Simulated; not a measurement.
# In3Cu7: a trial structure relaxed, part 3 of 3

Where does In3Cu7 go from the start given, structure listed in a database for this formula (P-1, No. 2)?

DFT PBE, scalar-relativistic, plane waves, PAW. Earlier steps stand in the parts before.

## Step 4: The relaxation

Contents of input.yaml:

```yaml
crystal:
  lattice:
    - [6.7804407831, 0.0, 0.0]
    - [-0.0362377262, 9.19040435, 0.0]
    - [-1.2317030364, -2.8649728905, 9.6316934834]
  atoms:
    - { symbol: In, position: [0.2083458194, 0.4725061383, 0.9429807455] }
    - { symbol: In, position: [0.7916541806, 0.5274938617, 0.0570192545] }
    - { symbol: In, position: [0.3813947614, 0.0057808646, 0.6353069544] }
    - { symbol: In, position: [0.6186052386, 0.9942191354, 0.3646930456] }
    - { symbol: In, position: [0.075256362, 0.7175041322, 0.517482146] }
    - { symbol: In, position: [0.924743638, 0.2824958678, 0.482517854] }
    - { symbol: In, position: [0.8586334611, 0.7330762216, 0.8169619856] }
    - { symbol: In, position: [0.1413665389, 0.2669237784, 0.1830380144] }
    - { symbol: In, position: [0.6746913084, 0.1636632538, 0.1052776229] }
    - { symbol: In, position: [0.3253086916, 0.8363367462, 0.8947223771] }
    - { symbol: In, position: [0.479512793, 0.3608340782, 0.622258217] }
    - { symbol: In, position: [0.520487207, 0.6391659218, 0.377741783] }
    - { symbol: Cu, position: [0.0, 0.0, 0.0] }
    - { symbol: Cu, position: [0.0, 0.0, 0.5] }
    - { symbol: Cu, position: [0.6988165811, 0.8540934044, 0.0622972634] }
    - { symbol: Cu, position: [0.3011834189, 0.1459065956, 0.9377027366] }
    - { symbol: Cu, position: [0.1529386952, 0.5366874832, 0.6936482494] }
    - { symbol: Cu, position: [0.8470613048, 0.4633125168, 0.3063517506] }
    - { symbol: Cu, position: [0.8461607345, 0.4262527122, 0.7726731393] }
    - { symbol: Cu, position: [0.1538392655, 0.5737472878, 0.2273268607] }
    - { symbol: Cu, position: [0.5608472395, 0.2919516683, 0.8675348209] }
    - { symbol: Cu, position: [0.4391527605, 0.7080483317, 0.1324651791] }
    - { symbol: Cu, position: [0.7273169855, 0.850540901, 0.5856687701] }
    - { symbol: Cu, position: [0.2726830145, 0.149459099, 0.4143312299] }
    - { symbol: Cu, position: [0.6664045108, 0.9993076178, 0.8393497809] }
    - { symbol: Cu, position: [0.3335954892, 0.0006923822, 0.1606502191] }
    - { symbol: Cu, position: [0.7585352096, 0.1425546629, 0.6650030094] }
    - { symbol: Cu, position: [0.2414647904, 0.8574453371, 0.3349969906] }
    - { symbol: Cu, position: [0.4560209347, 0.6907363641, 0.6505996617] }
    - { symbol: Cu, position: [0.5439790653, 0.3092636359, 0.3494003383] }
    - { symbol: Cu, position: [0.141952668, 0.2390237293, 0.7137666163] }
    - { symbol: Cu, position: [0.858047332, 0.7609762707, 0.2862333837] }
    - { symbol: Cu, position: [0.9688083075, 0.0174313474, 0.2493675603] }
    - { symbol: Cu, position: [0.0311916925, 0.9825686526, 0.7506324397] }
    - { symbol: Cu, position: [0.2329522823, 0.4512114233, 0.4363318701] }
    - { symbol: Cu, position: [0.7670477177, 0.5487885767, 0.5636681299] }
    - { symbol: Cu, position: [0.529513281, 0.5871271807, 0.8644464054] }
    - { symbol: Cu, position: [0.470486719, 0.4128728193, 0.1355535946] }
    - { symbol: Cu, position: [0.9316528994, 0.2341554828, 0.9143357606] }
    - { symbol: Cu, position: [0.0683471006, 0.7658445172, 0.0856642394] }
basis:
  ecutwfc: 420
kpoints:
  mp_grid: { grid: [6, 4, 4] }
hamiltonian:
  xc: pbe
scf:
  occupations: { method: gaussian, width: 0.1 }
output:
  forces: true
  stress: true
  eigenvalues: true
relax:
  adjacent_minimum: "off"
  f_tol: 0.01
  max_steps: 80
  cell: { stress_tol: 0.05 }
```

On the command line:

```bash
dft run input.yaml --threads 8 --pin off --max-ram 20480MiB --backend cpu --events-out ev --progress --plain --runs-dir out
```

Log:

```text
Warning: RAYON_NUM_THREADS=8 ignored (pool sized by the plan → 8); use --threads N
Engine: dft, x86_64-unknown-linux-gnu
Pseudopotentials: kind: paw
Pseudopotential: In, paw, valence charge 13, recommended cutoff 420 eV (normal), In.paw
Pseudopotential: Cu, paw, valence charge 19, recommended cutoff 420 eV (normal), Cu.paw
Functional definition: PBE
  parameter kappa = 0.804
  parameter beta = 0.06672455060314922
  exchange = pbe_x(kappa = kappa, mu = beta*pi^2/3)
  correlation = pbe_c(beta = beta)
Crystal: 40 atoms, lattice volume = 600.199 Å³
Basis set: ecut = 420 eV, 11739 PW (Γ), exchange–correlation on 96×128×144 points (8 copies of the dense FFT grid, shifted against one another)
Bands: 413, of which v1, the nominal top of the filled ones, is band 344 counted from 1 (343 counted from 0)
Symmetry: 2 space group operations
Space group: P-1 (ITA 2), of the structure as read, at distance tolerance 8.4e-5 Å
k-points: 52 of 96
Non-local potential: In, projectors of the file, l = 0: 2, l = 1: 2, l = 2: 2, l = 3: 2
Non-local potential: Cu, projectors of the file, l = 0: 3, l = 1: 2, l = 2: 3, l = 3: 1
PAW form: soft (Blöchl's): semilocal exchange-correlation on the pseudo side does not see the compensation charge
PAW one-centre angular grid: In, 590 points (default); XC on 64 Gauss nodes
PAW one-centre angular grid: Cu, 590 points (default); XC on 64 Gauss nodes
Initial density: superposition of atomic densities (neutral atoms: chi_scale 0, normalization atom), corrected by the library's trained network
Initial wavefunctions: pseudopotential atomic-orbital guess
Functional: x = pbe(κ = 0.804, μ = 0.2195149727645171), c = pbe(β = 0.06672455060314922)
SCF iter   1: F=—  HF=-252679.438740 eV  |F-HF|=—  |Δ(HF+E_count)|=         —  Δρ=2.60e-3  dr2=7.29e-2  ethr=1.77e-3  ⟨swp⟩=5.0  Hψ=72821  notcnv=0  defer=2264
preconditioner: auto → Kerker (q_TF=auto, 2.791 Å⁻¹)  [metal: Δε(μ)=0.011 eV  Ē_g=11.475 eV  σ=0.100 eV  W_gap=0.06  n_scr=212 (ndim 8)  ℏωp=32.6 eV  f_vac=0.000  D(μ)=9.77/eV (n_scr^D=52)]
SCF iter   2: F=—  HF=-252679.436152 eV  |F-HF|=—  |Δ(HF+E_count)|=   2.59e-3  Δρ=1.03e-3  dr2=2.70e-2  ethr=1.06e-5  ⟨swp⟩=2.0  Hψ=24989  notcnv=0  defer=2270
SCF iter   3: F=—  HF=-252679.434449 eV  |F-HF|=—  |Δ(HF+E_count)|=   1.70e-3  Δρ=8.56e-4  dr2=1.39e-2  ethr=3.93e-6  ⟨swp⟩=2.0  Hψ=18882  notcnv=0  defer=2270
SCF iter   4: F=—  HF=-252679.432946 eV  |F-HF|=—  |Δ(HF+E_count)|=   1.50e-3  Δρ=2.21e-4  dr2=1.25e-3  ethr=2.01e-6  ⟨swp⟩=2.0  Hψ=23002  notcnv=0  defer=2270
SCF iter   5: F=—  HF=-252679.432863 eV  |F-HF|=—  |Δ(HF+E_count)|=   8.24e-5  Δρ=1.03e-4  dr2=9.46e-5  ethr=1.81e-7  ⟨swp⟩=2.0  Hψ=26961  notcnv=0  defer=2270
SCF iter   6: F=—  HF=-252679.433261 eV  |F-HF|=—  |Δ(HF+E_count)|=   3.98e-4  Δρ=7.54e-5  dr2=4.00e-5  ethr=1.38e-8  ⟨swp⟩=2.2  Hψ=35715  notcnv=0  defer=2270
SCF iter   7: F=—  HF=-252679.433258 eV  |F-HF|=—  |Δ(HF+E_count)|=   2.89e-6  Δρ=2.63e-5  dr2=9.09e-6  ethr=5.81e-9  ⟨swp⟩=2.0  Hψ=35862  notcnv=0  defer=2270
SCF iter   8: F=—  HF=-252679.433257 eV  |F-HF|=—  |Δ(HF+E_count)|=   1.02e-6  Δρ=9.56e-6  dr2=1.26e-6  ethr=1.32e-9  ⟨swp⟩=2.0  Hψ=26768  notcnv=0  defer=2270
SCF iter   9: F=—  HF=-252679.433257 eV  |F-HF|=—  |Δ(HF+E_count)|=   1.20e-7  Δρ=3.57e-6  dr2=1.78e-7  ethr=1.82e-10  ⟨swp⟩=2.0  Hψ=26477  notcnv=0  defer=2270
SCF iter  10: F=-252679.433257 eV  HF=-252679.433257 eV  |F-HF|=1.11e-7  |Δ(HF+E_count)|=   1.24e-8  Δρ=3.96e-6  dr2=8.46e-8  ethr=1.45e-11  ⟨swp⟩=9.4  Hψ=97385  notcnv=0
SCF 1 converged in 10 iterations: F = -252679.433257 eV  dr2 = 8.46e-8
relax step   1: F+E_penalty+E_count = -252679.43325691 eV  Δ(F+E_penalty+E_count) = +0.000e0 eV  max|allowed force component| = 3.303e-2 eV/Å  Δτ_max = 0.0000 Å  P = +0.053 GPa  Ω = 600.199 Å³  (10 SCF iters, dr2 threshold 1.00e-7 eV, accepted)
[... 14 lines left out ...]
relax step   2: F+E_penalty+E_count = -252679.44581158 eV  Δ(F+E_penalty+E_count) = -1.255e-2 eV  max|allowed force component| = 3.645e-2 eV/Å  Δτ_max = 0.0116 Å  P = +0.024 GPa  Ω = 600.412 Å³  energy of the carried Pulay correction = -1.232e-4 eV  (7 SCF iters, dr2 threshold 8.56e-7 eV, accepted)
[... 25 lines left out ...]
relax step   4: F+E_penalty+E_count = -252679.45062607 eV  Δ(F+E_penalty+E_count) = -9.733e-4 eV  max|allowed force component| = 2.652e-3 eV/Å  Δτ_max = 0.0142 Å  P = +0.003 GPa  Ω = 600.673 Å³  energy of the carried Pulay correction = -2.745e-4 eV  (8 SCF iters, dr2 threshold 2.25e-8 eV, accepted)
[... 16 lines left out ...]
relax step   5: F+E_penalty+E_count = -252679.45081808 eV  Δ(F+E_penalty+E_count) = -1.920e-4 eV  max|allowed force component| = 2.640e-3 eV/Å  Δτ_max = 0.0000 Å  P = +0.003 GPa  Ω = 600.673 Å³  stress off target by 9.08e-3 GPa  SCF on the basis re-selected at this cell (its energy is not comparable with the rows above)  (9 SCF iters)
[... 1 line left out ...]
SCF converged after 9 iterations
Free energy (F): -252679.450818 eV
Harris-Foulkes:  -252679.450818 eV  (|F-HF|=1.16e-10)
Internal energy: -252679.403363 eV  (E = F + TS)
E sigma→0 (E₀):  -252679.427090 eV
Entropy (-TS):   -0.047455 eV (-1.186 meV/atom)
Fermi energy:    14.839326 eV
--- Per-component energies (eV) ---
  E_band       = -10744.571615
  E_kinetic    = 11319.822982
  E_local      = -142212.366260  (includes V_loc(G=0)·N_el)
  E_nonlocal   = 15378.270351
  E_hartree    = 62799.938962
  E_xc         = -5086.273579
  E_vxc        = -4422.295499  (∫ρ·V_xc dr)
  E_paw        = -96481.576172  (= ΣΔE_a)
  E_vpaw       = -16407.888972  (= ΣTr[D̂ρ^β])
  E_aug_tail   = 0.007829  (compensation charges beyond the density's cutoff)
  E_ewald      = -98397.227475
  E_smearing   = -0.047455  (= −TS)
  E_closure    = -0.000000  (closes the sum)
  Σ components = -252679.450818   (vs F -252679.450818, Δ=0.00e0)
--- Forces (eV/Å), atoms counted from 1 ---
  atom   1  In     0.00019701    -0.00120752     0.00051657
  atom   2  In    -0.00019701     0.00120752    -0.00051657
  atom   3  In     0.00168104     0.00029322    -0.00156693
  atom   4  In    -0.00168104    -0.00029322     0.00156693
  atom   5  In    -0.00086093     0.00063428     0.00059865
  atom   6  In     0.00086093    -0.00063428    -0.00059865
  atom   7  In    -0.00119857    -0.00087566    -0.00069967
  atom   8  In     0.00119857     0.00087566     0.00069967
  atom   9  In     0.00089803    -0.00165859     0.00166975
  atom  10  In    -0.00089803     0.00165859    -0.00166975
  atom  11  In    -0.00014481     0.00033846     0.00144794
  atom  12  In     0.00014481    -0.00033846    -0.00144794
  atom  13  Cu     0.00000000     0.00000000     0.00000000
  atom  14  Cu     0.00000000     0.00000000     0.00000000
  atom  15  Cu    -0.00176949     0.00070199    -0.00052973
  atom  16  Cu     0.00176949    -0.00070199     0.00052973
  atom  17  Cu    -0.00067137     0.00003550     0.00045719
  atom  18  Cu     0.00067137    -0.00003550    -0.00045719
  atom  19  Cu     0.00054769     0.00172920     0.00038885
  atom  20  Cu    -0.00054769    -0.00172920    -0.00038885
  atom  21  Cu     0.00026489     0.00133102    -0.00138320
  atom  22  Cu    -0.00026489    -0.00133102     0.00138320
  atom  23  Cu    -0.00004762     0.00165026     0.00232028
  atom  24  Cu     0.00004762    -0.00165026    -0.00232028
  atom  25  Cu     0.00125671     0.00112584    -0.00203049
  atom  26  Cu    -0.00125671    -0.00112584     0.00203049
  atom  27  Cu    -0.00037341    -0.00161555     0.00077534
  atom  28  Cu     0.00037341     0.00161555    -0.00077534
  atom  29  Cu     0.00006736    -0.00005231    -0.00050437
  atom  30  Cu    -0.00006736     0.00005231     0.00050437
  atom  31  Cu     0.00030639     0.00017545    -0.00089702
  atom  32  Cu    -0.00030639    -0.00017545     0.00089702
  atom  33  Cu     0.00264031     0.00141401    -0.00117789
  atom  34  Cu    -0.00264031    -0.00141401     0.00117789
  atom  35  Cu     0.00114150     0.00076401    -0.00124659
  atom  36  Cu    -0.00114150    -0.00076401     0.00124659
  atom  37  Cu     0.00212505    -0.00180774     0.00129740
  atom  38  Cu    -0.00212505     0.00180774    -0.00129740
  atom  39  Cu    -0.00158215    -0.00019119     0.00013392
  atom  40  Cu     0.00158215     0.00019119    -0.00013392
  max |Σ_I F_I| component: 0.00e0 eV/Å
--- Stress (GPa, compression-positive) ---
        0.000422       0.001316      -0.002857
        0.001316       0.000839       0.003671
       -0.002857       0.003671       0.006838
  P = ⅓ Tr σ = 0.0027 GPa (0.027 kbar)
--- Band table (eV; the first three rows and the last of 52) ---
[... 4 lines left out ...]
--- Relaxed structure (4 steps of the walk, 4 accepted, 1 SCFs on fresh bases) ---
  F+E_penalty+E_count = -252679.45081808 eV   max|allowed force component| = 2.640e-3 eV/Å   (the final SCF, on the basis selected at the relaxed cell)
  cell:  # Å, volume = 600.6730 Å³
    - [6.760070673074043, 0.02052529070381912, -1.3265489188768137e-5]
    - [-0.008308290120979039, 9.182024137344579, -0.032445544128504075]
    - [-1.236694193357734, -2.9001267402080595, 9.687382710444266]
  atoms:
    - { symbol: In, position: [0.2082424093505259, 0.47185837157715954, 0.9430113674346322] }
    - { symbol: In, position: [0.7917575906494742, 0.5281416284228405, 0.05698863256536771] }
    - { symbol: In, position: [0.3813341651837074, 0.0060201382847534235, 0.6344398546382672] }
    - { symbol: In, position: [0.6186658348162928, 0.9939798617152467, 0.3655601453617328] }
    - { symbol: In, position: [0.07635851132555241, 0.7183784293690073, 0.5173074511297943] }
    - { symbol: In, position: [0.9236414886744476, 0.2816215706309927, 0.4826925488702058] }
    - { symbol: In, position: [0.85734974506146, 0.7347657823340132, 0.8176248510279086] }
    - { symbol: In, position: [0.14265025493854036, 0.2652342176659864, 0.1823751489720916] }
    - { symbol: In, position: [0.6736056990031241, 0.16191952411512373, 0.1052835291488294] }
    - { symbol: In, position: [0.32639430099687594, 0.8380804758848762, 0.8947164708511707] }
    - { symbol: In, position: [0.4790957090887891, 0.36162232975965947, 0.6213956356831384] }
    - { symbol: In, position: [0.520904290911211, 0.6383776702403405, 0.3786043643168616] }
    - { symbol: Cu, position: [0.0, 0.0, 0.0] }
    - { symbol: Cu, position: [0.0, -2.7755575615628914e-17, 0.5] }
    - { symbol: Cu, position: [0.6988386753342727, 0.8529847102206038, 0.06306463861513664] }
    - { symbol: Cu, position: [0.3011613246657275, 0.14701528977939599, 0.9369353613848634] }
    - { symbol: Cu, position: [0.15403156599536388, 0.5392917152546938, 0.6952607614402159] }
    - { symbol: Cu, position: [0.8459684340046361, 0.4607082847453061, 0.30473923855978413] }
    - { symbol: Cu, position: [0.8462347817368002, 0.4265736892973088, 0.7722634314999339] }
    - { symbol: Cu, position: [0.15376521826319983, 0.5734263107026911, 0.2277365685000662] }
    - { symbol: Cu, position: [0.5599082566675702, 0.293443956648891, 0.8665008828023569] }
    - { symbol: Cu, position: [0.44009174333243006, 0.7065560433511091, 0.1334991171976431] }
    - { symbol: Cu, position: [0.7264432733999493, 0.850093727014076, 0.5869195130039485] }
    - { symbol: Cu, position: [0.27355672660005087, 0.14990627298592385, 0.4130804869960515] }
    - { symbol: Cu, position: [0.6645999852209726, 1.0028995965740553, 0.8395331233302666] }
    - { symbol: Cu, position: [0.3354000147790275, -0.0028995965740553353, 0.1604668766697334] }
    - { symbol: Cu, position: [0.7575700406530664, 0.14231517707012076, 0.6644874002274085] }
    - { symbol: Cu, position: [0.2424299593469338, 0.8576848229298792, 0.3355125997725915] }
    - { symbol: Cu, position: [0.4569818152250156, 0.6891938416250022, 0.6513170561689752] }
    - { symbol: Cu, position: [0.5430181847749843, 0.3108061583749978, 0.348682943831025] }
    - { symbol: Cu, position: [0.14062313941739288, 0.23930950323403885, 0.7137627964142363] }
    - { symbol: Cu, position: [0.8593768605826072, 0.7606904967659611, 0.2862372035857637] }
    - { symbol: Cu, position: [0.9686681085465434, 0.017317680520216726, 0.2495645275267052] }
    - { symbol: Cu, position: [0.03133189145345679, 0.9826823194797832, 0.7504354724732949] }
    - { symbol: Cu, position: [0.2292547300355234, 0.4504175551347932, 0.4355938696520832] }
    - { symbol: Cu, position: [0.770745269964477, 0.5495824448652067, 0.5644061303479169] }
    - { symbol: Cu, position: [0.5285485219312873, 0.5869567727614227, 0.8645945510636496] }
    - { symbol: Cu, position: [0.47145147806871285, 0.41304322723857734, 0.13540544893635054] }
    - { symbol: Cu, position: [0.9305649189844931, 0.2347028368146374, 0.9143573530365859] }
    - { symbol: Cu, position: [0.06943508101550688, 0.7652971631853625, 0.08564264696341402] }
```

Run time: 13 min. Hardware: 8 threads of Intel Xeon Platinum 8259CL at 2.50GHz (Skylake/Cascade Lake), shared host; peak memory 14 GiB.

Relaxation path:

```csv
step,E - E(step 1) (eV/cell),largest force component (eV/Å),pressure (GPa),volume (Å³)
1,0.0000,0.0330,0.05,600.20
2,-0.0126,0.0365,0.02,600.41
3,-0.0164,0.0190,0.00,600.61
4,-0.0174,0.0027,0.00,600.67
5,-0.0176,0.0026,0.00,600.67
```

Step 1 is the start. Step 5 repeats the geometry before it on a plane-wave basis chosen anew for that cell, so its energy need not be comparable with the rows above.

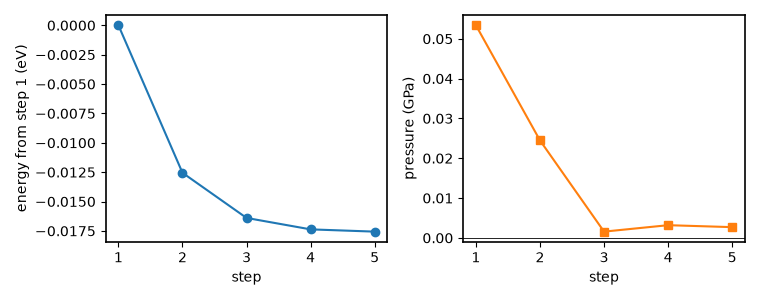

Energy and pressure along the relaxation.

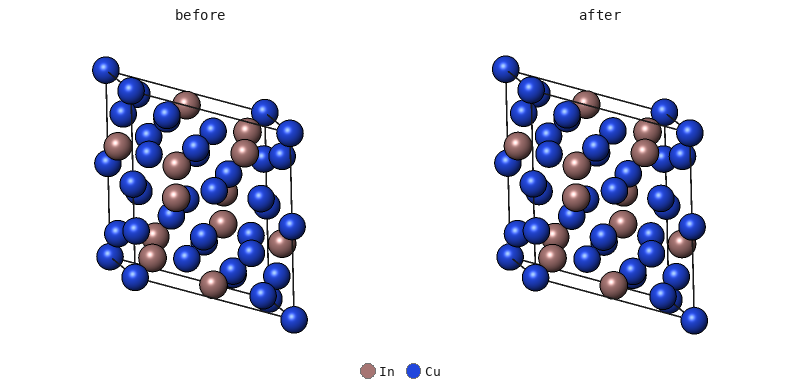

The structure before (left) and after (right) the relaxation, drawn at the same scale. The change is too small to see at this scale.

|  | before | after | change |
| --- | --- | --- | --- |
| a (Å) | 6.780 | 6.760 | -0.3 % |
| b (Å) | 9.190 | 9.182 | -0.1 % |
| c (Å) | 10.124 | 10.188 | +0.6 % |
| α (°) | 106.41 | 106.73 | +0.3 % |
| β (°) | 96.99 | 97.02 | 0.0 % |
| γ (°) | 90.23 | 89.88 | -0.4 % |
| volume (Å³/atom) | 15.00 | 15.02 | +0.1 % |
| shortest distance (Å) | 2.496 | 2.501 | +0.2 % |
| space group (0.01 Å) | P-1 | P-1 | same |

Forces and stress were held to the start's 2 operations: a distortion of lower symmetry was not tested.

## Step 5: Results

The summary covers parts 1 to 3. Changes of volume or cell count from the first structure of part 1.

Formation energies count from the elements, computed with the same settings in runs not shown here.

```
                          quantity                                                                       value
                              cell  a = 6.760 Å, b = 9.182 Å, c = 10.188 Å, α = 73.27°, β = 82.98°, γ = 89.88°
                       space group                                                                 P-1 (No. 2)
                            volume                                                               15.02 Å³/atom
                   gap on the mesh                                                                none (metal)
formation energy from the elements                                                              -0.010 eV/atom
```

The space group stayed P-1, and from the first guess the volume went from 14.40 to 15.02 Å³/atom. Its formation energy is near zero.
